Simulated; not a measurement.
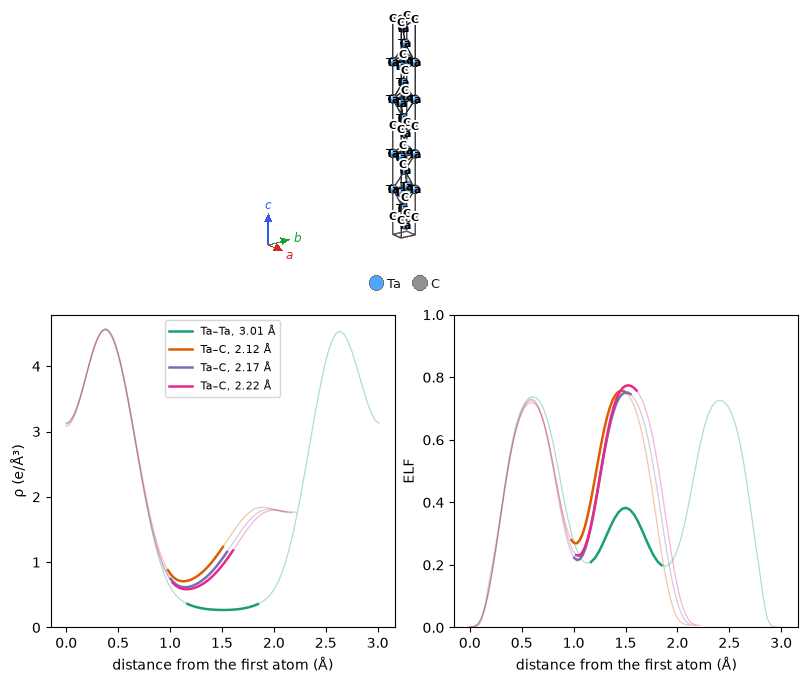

*Ta4C3. Valence pseudo-density and ELF along straight lines between neighbouring atoms. Thin, pale parts lie inside the atomic spheres. The structure is drawn too.*

Space group R3m; a structure from a database of computed crystals, not necessarily the ambient phase; computed pressure about 5 GPa in this cell.

The calculation used DFT LDA, scalar-relativistic, plane waves, PAW.

Core electrons are frozen (PAW), and the valence fields are smoothed inside the atomic spheres.

What can be read from the curves?

Answer. Ta–Ta (3.01 Å): ρ at the midpoint is about 0.27 e/Å³; the ELF is about 0.40 at the midpoint.
Ta–C (2.12 Å): the density is about 0.74 e/Å³ at the midpoint; the ELF peaks at about 0.75 in the valence shell of C, 0.7 Å from its nucleus, and drops to about 0.25 between the two atoms.
Ta–C (2.17 Å): ρ is about 0.63 e/Å³ halfway; the ELF peaks at about 0.75 in the valence shell of C, 0.7 Å from its nucleus, and is about 0.25 at the midpoint.
Ta–C (2.22 Å): ρ at the midpoint is about 0.6 e/Å³; the ELF peaks at about 0.75 in the valence shell of C, 0.7 Å from its nucleus, and is about 0.25 at the midpoint.

The LDA cell relaxation behind this (7 atoms in its input) took 10 min on 2 threads of Intel Xeon at 2.5 GHz (Skylake/Cascade Lake), with a peak memory of 0.75 GiB. Launch command: `dft run input.yaml --threads 2 --pin off --max-ram 6144MiB --backend cpu --events-out ev --progress --plain --runs-dir out`. The host was shared with other jobs. The program was a development build.
